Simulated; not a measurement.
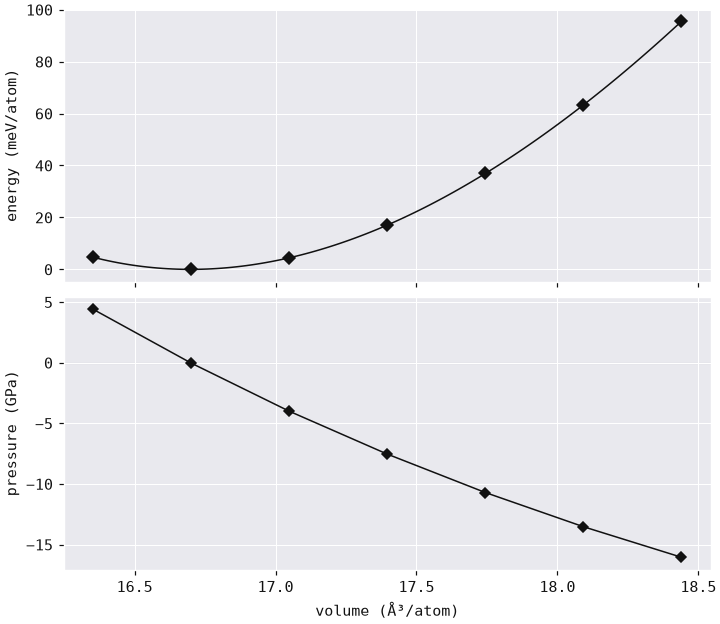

The picture above shows the energy and pressure against volume for TaAs, space group I4_1md (No. 109).

Starting cell:
```yaml
crystal:
  lattice:
    - [-1.72181, 1.72181, 5.86794]
    - [1.72181, -1.72181, 5.86794]
    - [1.72181, 1.72181, -5.86794]
  atoms:
    - { symbol: Ta, position: [0.49997, 0.49997, 0.00000] }
    - { symbol: Ta, position: [0.24997, 0.74997, 0.50000] }
    - { symbol: As, position: [0.08263, 0.08263, 0.00000] }
    - { symbol: As, position: [0.83263, 0.33263, 0.50000] }
```

How it was computed, with an electronic-structure code: plane-wave DFT, no spin polarisation; energies at scaled volumes of the given cell, shape and fractions fixed, counted from the fit's minimum, third-order Birch-Murnaghan fit. Level: LDA.

```csv
setting,value
k mesh,11×11×11
occupations,Fermi–Dirac
smearing width,0.05 eV
potentials,built-in PAW
wave cutoff,420 eV
density cutoff,1680 eV
```

Q: What equilibrium volume and bulk modulus follow from the curve?

A: A third-order Birch–Murnaghan fit gives V0 = 16.70 Å³/atom, B0 = 202 GPa and B′ = 4.4.

Q: How does the pressure vary with volume?

A: It falls from 4.41 GPa at volume 16.35 Å³/atom to −16.05 GPa at 18.44 Å³/atom, and changes sign near 16.70 Å³/atom.

Note: shape and atomic fractions are frozen while scaling, which makes layered, chain and framework solids too stiff.

Cost: the LDA equation of state behind this (4 atoms in its input) needed 1.7 min on 2 threads of Arm Neoverse V1. The host was shared, so the time is rough. The program was a development build.
